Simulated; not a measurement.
## Single-point calculation, with input and output: Ba

Ba (Cmcm, 2 atoms in the cell), computed with DFT, LDA, plane waves, PAW, spin-polarised.

The structure derives from a Materials Project entry. Figures and captions count atoms from 1; the log counts them from 0 in places.

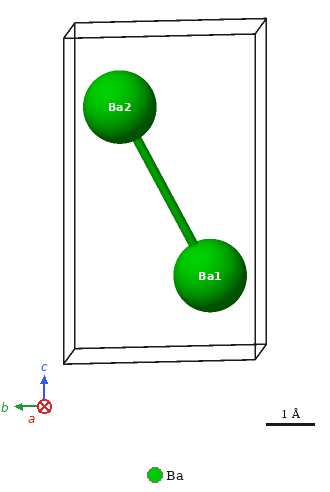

Fig. 1: The structure as given in the input (ball-and-stick view of the cell of the calculation, seen at an oblique angle; atoms are numbered from 1 in the order of the input).

**The input**
```yaml
crystal:
  lattice:
    - [3.4555078128, -2.4353963575, 0.0]
    - [3.4555078128, 2.4353963575, 0.0]
    - [0.0, 0.0, 6.9195680376]
  atoms:
    - { symbol: Ba, position: [0.7507129829, 0.2492870171, 0.25], spin: 0.2 }
    - { symbol: Ba, position: [0.2492870171, 0.7507129829, 0.75], spin: 0.2 }
kpoints:
  mp_grid: { grid: [10, 10, 6] }
hamiltonian:
  xc: lda
scf:
  occupations: { method: gaussian, width: 0.1 }
  initial_density: { chi_scale: 0.3 }
output:
  forces: true
  eigenvalues: true
  stress: true
magnetization:
  spin_polarized: true
```

Machine: 1 thread of an x86-64 CPU, shared host.

Launched with:
```bash
dft run input.yaml --threads 1 --pin off --max-ram 1331MiB --backend cpu --events-out ev --progress --plain --runs-dir out
```

**The program's output**
```
Engine: dft, x86_64-unknown-linux-gnu
Pseudopotentials: kind: paw
Pseudopotential: Ba, paw, valence charge 10, recommended cutoff 420 eV (normal), Ba.paw
Functional definition: SPW92
  exchange = slater_x
  correlation = pw_c
Crystal: 2 atoms, lattice volume = 116.464 Å³
Basis set: ecut = 420 eV, 2289 PW (Γ)
Bands: 15, of which v1, the nominal top of the filled ones, is band 10 counted from 1 (9 counted from 0)
Symmetry: 8 space group operations
Space group: Cmcm (ITA 63), of the structure as read, at distance tolerance 4.9e-5 Å
Magnetic group: BNS 63.457 (UNI 555), of the structure as read, at distance tolerance 4.9e-5 Å
k-points: 124 of 600
Non-local potential: Ba, projectors of the file, l = 0: 3, l = 1: 2, l = 2: 2, l = 3: 2
PAW form: soft (Blöchl's): semilocal exchange-correlation on the pseudo side does not see the compensation charge
PAW frozen core: Ba, regenerated for the run's functional, and the local potential with it (the file was generated under x = pbe(κ = 0.804, μ = 0.2195149727645171), c = pbe(β = 0.06672455060314922))
PAW one-centre angular grid: Ba, 194 points (default); XC on 64 Gauss nodes
Initial density: superposition of atomic densities (chi_scale 0.3, normalization cell)
Starting moments: Σ|m| = 0.4 μB on 2 of 2 sites
Initial wavefunctions: pseudopotential atomic-orbital guess
Functional: x = slater, c = lda
iter 1 solved again at ethr=7.82e-5 eV; its pass at ethr=3.10e-3 eV (dr2=1.56e-2 eV) is discarded
SCF iter   1: F=—  HF=-11559.137571 eV  |F-HF|=—  |Δ(HF+E_count)|=         —  Δρ=4.25e-3 (↑4.25e-3 ↓3.33e-3)  dr2=1.57e-2  dr2_m=1.09e-2  M=0.073 μB ∫|m|=0.073 μB  β_m=0.30  ethr=7.82e-5  ⟨swp⟩=1.1  Hψ=29754  notcnv=0
preconditioner: auto → Kerker (q_TF=auto, 2.034 Å⁻¹)  [metal: Δε(μ)=0.001 eV  Ē_g=2.030 eV  σ=0.100 eV  W_gap=0.00  n_scr=22 (ndim 8)  ℏωp=6.9 eV  f_vac=0.000  D(μ)=2.55/eV (n_scr^D=18)]
spin=Collinear: Kerker preconditioning applied to the charge; magnetization (m = ρ↑ − ρ↓) channel mixes plain (no charge-response kernel on spin).
SCF iter   2: F=—  HF=-11559.141701 eV  |F-HF|=—  |Δ(HF+E_count)|=   4.13e-3  Δρ=3.10e-3 (↑3.10e-3 ↓2.46e-3)  dr2=9.61e-3  dr2_m=5.61e-3  M=0.059 μB ∫|m|=0.059 μB  β_m=0.30  ethr=7.82e-5  ⟨swp⟩=1.0  Hψ=3720  notcnv=0
SCF iter   3: F=—  HF=-11559.145022 eV  |F-HF|=—  |Δ(HF+E_count)|=   3.32e-3  Δρ=1.77e-3 (↑1.57e-3 ↓1.77e-3)  dr2=2.91e-4  dr2_m=2.89e-3  M=0.047 μB ∫|m|=0.047 μB  β_m=0.30  ethr=4.81e-5  ⟨swp⟩=1.5  Hψ=4583  notcnv=0
SCF iter   4: F=—  HF=-11559.146131 eV  |F-HF|=—  |Δ(HF+E_count)|=   1.11e-3  Δρ=1.28e-3 (↑1.12e-3 ↓1.28e-3)  dr2=1.84e-4  dr2_m=1.49e-3  M=0.038 μB ∫|m|=0.038 μB  β_m=0.30  ethr=1.45e-6  ⟨swp⟩=1.0  Hψ=3720  notcnv=0
SCF iter   5: F=—  HF=-11559.146744 eV  |F-HF|=—  |Δ(HF+E_count)|=   6.13e-4  Δρ=8.67e-4 (↑8.67e-4 ↓8.39e-4)  dr2=3.64e-6  dr2_m=7.74e-4  M=0.031 μB ∫|m|=0.031 μB  β_m=0.30  ethr=9.19e-7  ⟨swp⟩=2.1  Hψ=5030  notcnv=0
SCF iter   6: F=—  HF=-11559.147056 eV  |F-HF|=—  |Δ(HF+E_count)|=   3.12e-4  Δρ=6.23e-4 (↑6.23e-4 ↓6.08e-4)  dr2=1.74e-6  dr2_m=4.04e-4  M=0.025 μB ∫|m|=0.025 μB  β_m=0.30  ethr=1.82e-8  ⟨swp⟩=2.2  Hψ=5955  notcnv=0
SCF iter   7: F=—  HF=-11559.147228 eV  |F-HF|=—  |Δ(HF+E_count)|=   1.72e-4  Δρ=4.47e-4 (↑4.47e-4 ↓4.44e-4)  dr2=2.90e-7  dr2_m=2.12e-4  M=0.020 μB ∫|m|=0.020 μB  β_m=0.30  ethr=8.70e-9  ⟨swp⟩=2.0  Hψ=6220  notcnv=0
Mixer restart at iter 7: flushing history
spin-set hold released at iteration 7 (site moments contracting): the magnetisation degrees of freedom join the quasi-Newton model from the next iteration; the mixer history was flushed
SCF iter   8: F=—  HF=-11559.147323 eV  |F-HF|=—  |Δ(HF+E_count)|=   9.52e-5  Δρ=3.25e-4 (↑3.25e-4 ↓3.23e-4)  dr2=1.84e-7  dr2_m=1.12e-4  M=0.017 μB ∫|m|=0.017 μB  β_m=0.65  ethr=5.00e-10  ⟨swp⟩=6.6  Hψ=20078  notcnv=0
SCF iter   9: F=—  HF=-11559.147454 eV  |F-HF|=—  |Δ(HF+E_count)|=   1.31e-4  Δρ=2.65e-5 (↑2.63e-5 ↓2.65e-5)  dr2=1.29e-8  dr2_m=7.42e-7  M=0.004 μB ∫|m|=0.004 μB  β_m=0.82  ethr=5.00e-10  ⟨swp⟩=3.7  Hψ=17091  notcnv=0
SCF iter  10: F=—  HF=-11559.147458 eV  |F-HF|=—  |Δ(HF+E_count)|=   4.24e-6  Δρ=1.21e-5 (↑1.19e-5 ↓1.21e-5)  dr2=3.11e-9  dr2_m=1.54e-7  M=0.002 μB ∫|m|=0.002 μB  β_m=0.91  ethr=6.46e-11  ⟨swp⟩=6.4  Hψ=17602  notcnv=0
SCF iter  11: F=—  HF=-11559.147459 eV  |F-HF|=—  |Δ(HF+E_count)|=   1.10e-6  Δρ=1.79e-7 (↑1.54e-7 ↓1.79e-7)  dr2=1.90e-11  dr2_m=2.73e-11  M=0.000 μB ∫|m|=0.000 μB  β_m=0.96  ethr=1.56e-11  ⟨swp⟩=6.1  Hψ=16443  notcnv=0
SCF iter  12: F=-11559.147459 eV  HF=-11559.147459 eV  |F-HF|=3.64e-12  |Δ(HF+E_count)|=  1.00e-10  Δρ=3.51e-8 (↑3.30e-8 ↓3.51e-8)  dr2=3.44e-12  dr2_m=8.55e-13  M=-0.000 μB ∫|m|=0.000 μB  ethr=1.00e-12  ⟨swp⟩=1.9  Hψ=5785  notcnv=0
SCF 1 converged in 12 iterations: F = -11559.147459 eV  dr2 = 3.44e-12
  greatest PAW one-centre occupation: 0.960 electrons in one spin orbital (limit 2), on the Ba atom at site 1 (counted from 0), in its partial waves of l = 0
```

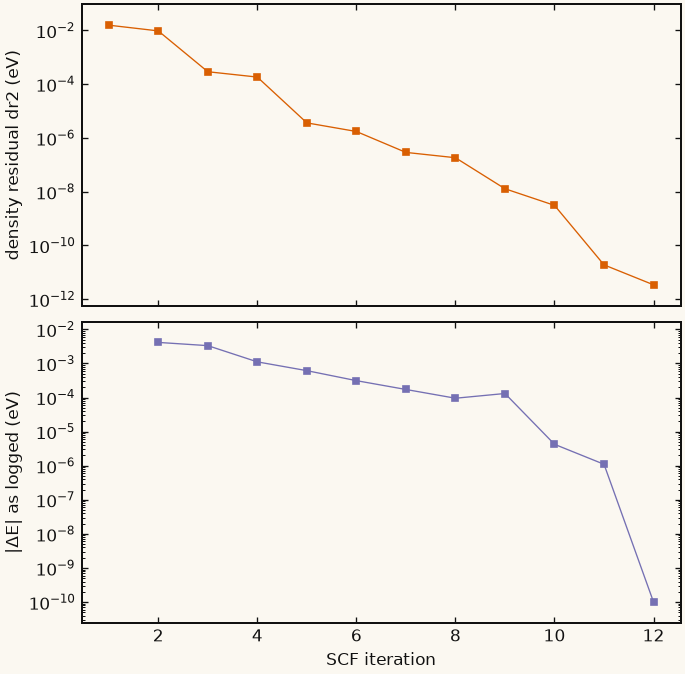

Fig. 2: Convergence of the self-consistent field: density residual dr2 and size of the energy change against the SCF iteration. The residual falls at every step.

```
WARN: the starting moments were not kept: the SCF closed with an absolute magnetisation of 3.9e-6 μB, where they sum to 0.4 μB in size (2 sites). That is at most 0.1 of that sum. Measured as dr2_m measures the in/out step, that magnetisation stands 4.0e-13 eV from none, at or under the dr2_threshold of 1.0e-7 eV: it is no larger than a step whose dr2_m would equal this threshold. The system may hold no moment; this SCF shows only that its start led to no more than that. To try another start: raise the starting moments (crystal.atoms[].spin, magnetization.per_species, magnetization.initial_magnetization, or on a non-collinear deck that types none of these the spinor_matrix: blocks that start its atoms; where the total moment is fixed, keep their sum and leave initial_magnetization as it is; typed ones take the place of any that the run laid by itself, positive ones on a crystal's lanthanoids without a Hubbard term where scf.initial_density.shell_occupations: [] is typed) or, if the notice of its spin-set hold's release reads "site moments contracting" or "site moments show no strong build", lengthen the hold (scf.mixing.spin_hold: { on: { confirm: 4 } }). Each may lead to a state that holds a moment. A second SCF, from the converged charge density, with the starting moments and any scf.initial_density.shell_occupations laid on it anew, would have followed, and was not run: the deck does not ask for one (magnetization.retry_lost_moments is false, the default). To let it run, set magnetization.retry_lost_moments: true and run the deck again, where that key's refused combinations let it; where memory then withholds it, that run's warning says so.
SCF converged after 12 iterations
Magnetization: -0.0000 μB (10.0000 up, 10.0000 down)
Absolute magnetization: 0.0000 μB (∫|ρ↑−ρ↓|, with the PAW one-centre terms)
Spin contamination: 0.0000 ħ² per cell (⟨S²⟩ above its minimum at these occupations)
Per-site moments (μB) at R_I (Å): [(-2.6406572604291367e-7, 1.743635041630984), (-2.6406572605724483e-7, 1.743635041630984)]
Free energy (F): -11559.147459 eV
Harris-Foulkes:  -11559.147459 eV  (|F-HF|=3.64e-12)
Internal energy: -11559.134506 eV  (E = F + TS)
E sigma→0 (E₀):  -11559.140983 eV
Entropy (-TS):   -0.012954 eV (-6.477 meV/atom)
Fermi energy:    6.180596 eV
--- Per-component energies (eV) ---
  E_band       = -160.222231
  E_kinetic    = 333.880223
  E_local      = -720.330346  (includes V_loc(G=0)·N_el)
  E_nonlocal   = 120.609393
  E_hartree    = 225.322587
  E_xc         = -330.622824
  E_vxc        = -267.665146  (∫ρ·V_xc dr)
  E_paw        = -10115.480856  (= ΣΔE_a)
  E_vpaw       = -77.361559  (= ΣTr[D̂ρ^β])
  E_aug_tail   = -0.000004  (compensation charges beyond the density's cutoff)
  E_ewald      = -1073.077708
  E_core_change = 0.565031  (= ΣΔE_core)
  E_smearing   = -0.012954  (= −TS)
  E_closure    = 0.000000  (closes the sum)
  Σ components = -11559.147459   (vs F -11559.147459, Δ=0.00e0)
--- Forces (eV/Å), atoms counted from 1 ---
  atom   1  Ba     0.00000000     0.00465768     0.00000000
  atom   2  Ba     0.00000000    -0.00465768     0.00000000
  max |Σ_I F_I| component: 0.00e0 eV/Å
--- Stress (GPa, compression-positive) ---
       -0.718558       0.000000       0.000000
        0.000000      -0.691420       0.000000
        0.000000       0.000000      -0.723113
  P = ⅓ Tr σ = -0.7110 GPa (-7.110 kbar)
--- Band table (eV; the first three rows and the last of 248) ---
  k-point 0 ↑: bands = ["-22.5793", "-22.5185", "-8.0079", "-7.5981", "-7.4126", "-7.4092", "-7.4092", "-7.4084", "3.4091", "5.2421", "6.8585", "7.7335", "8.0447", "8.0650", "8.0753"]
  k-point 1 ↑: bands = ["-22.5753", "-22.5226", "-7.9709", "-7.5859", "-7.4530", "-7.4223", "-7.4123", "-7.4087", "3.5526", "5.2012", "6.9166", "7.5135", "7.9439", "7.9761", "8.2120"]
  k-point 2 ↑: bands = ["-22.5642", "-22.5338", "-7.8680", "-7.5697", "-7.5520", "-7.4577", "-7.4115", "-7.4094", "3.9499", "4.9769", "7.0856", "7.2569", "7.6611", "7.7070", "8.6139"]
  k-point 123 ↓: bands = ["-22.4958", "-22.4958", "-7.9191", "-7.9191", "-7.7120", "-7.7120", "-7.6244", "-7.6244", "5.9371", "5.9371", "6.4130", "6.4130", "8.0514", "8.0514", "8.1127"]
```

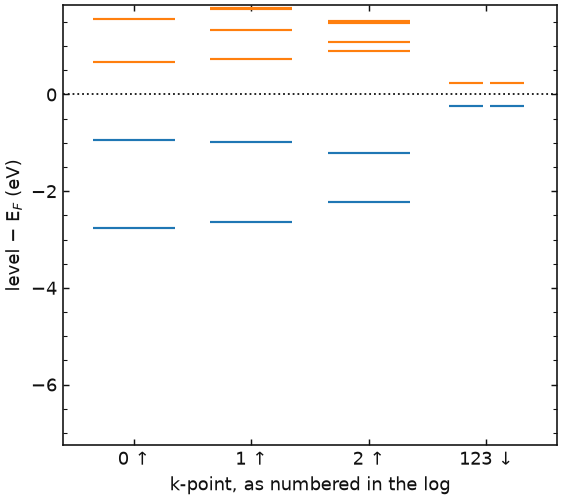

Fig. 3: Kohn–Sham levels near the Fermi level (dotted) at the few k-points that the log prints; levels within 0.02 eV of each other stand side by side. The system is metallic on the full mesh.

**Results in brief**

```json
{"quantity": "outcome", "value": "converged"}
{"quantity": "space group (tolerance 0.01 Å)", "value": "Cmcm (63)"}
{"quantity": "electrons treated", "value": "20"}
{"quantity": "free energy", "value": "−11559.1475 eV"}
{"quantity": "Fermi energy", "value": "6.181 eV"}
{"quantity": "gap on the k-point mesh", "value": "none (metallic)"}
{"quantity": "net moment of the cell", "value": "0.00 μB"}
{"quantity": "integrated absolute moment", "value": "0.00 μB"}
{"quantity": "pressure", "value": "−0.71 GPa"}
{"quantity": "largest force (length of the vector)", "value": "0.005 eV/Å"}
{"quantity": "wall time", "value": "35 s"}
{"quantity": "peak memory", "value": "0.63 GiB"}
```

**Remarks**

Settings chosen away from the usual ones: scf.initial_density.chi_scale set to 0.3; magnetization set to {"spin_polarized": true}; hamiltonian.xc set to lda (from pbesol); basis.ecutwfc removed. The program warns: some starting moments were not kept.
